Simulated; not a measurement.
# Bond lengths in Mg₀.₀₆₂Cd₀.₉₃₈Te

A zinc-blende alloy, Mg₀.₀₆₂Cd₀.₉₃₈Te, in a cell of 64 atoms, relaxed to a mean lattice constant of 6.611 Å. Calculated with the PBE functional (a plane-wave cutoff of 420 eV and 2 × 2 × 2 k-points). The mixed sites were filled with the most evenly mixed of several hundred random fillings, and cell and atoms were relaxed.

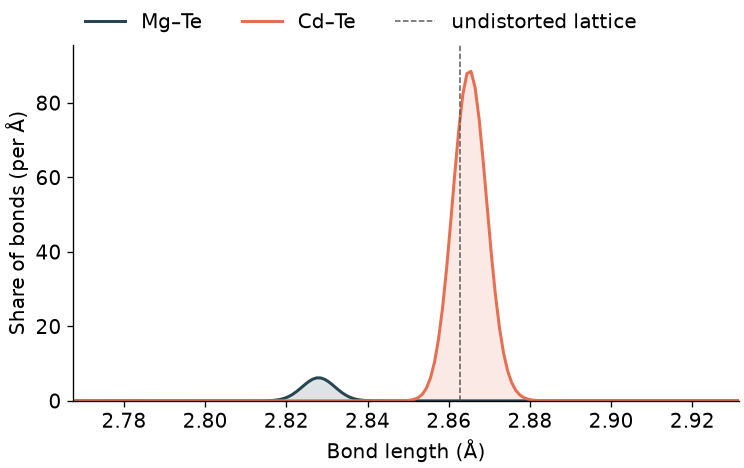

Mg–Te bonds average 2.828 Å and Cd–Te bonds 2.865 Å. On the undistorted lattice of this size all of them would measure 2.863 Å (dashed). X-ray diffraction sees that mean lattice; the bonds keep much of their own lengths by bending the angles. The curves are smoothed by 0.004 Å.

Run time: 11 s on 1 × NVIDIA GB200 with 32 threads of Arm Neoverse V2, shared host (cell relaxation, PBE, MgCd15Te16, 64 atoms, k-mesh 2×2×2, cutoff 420 eV).
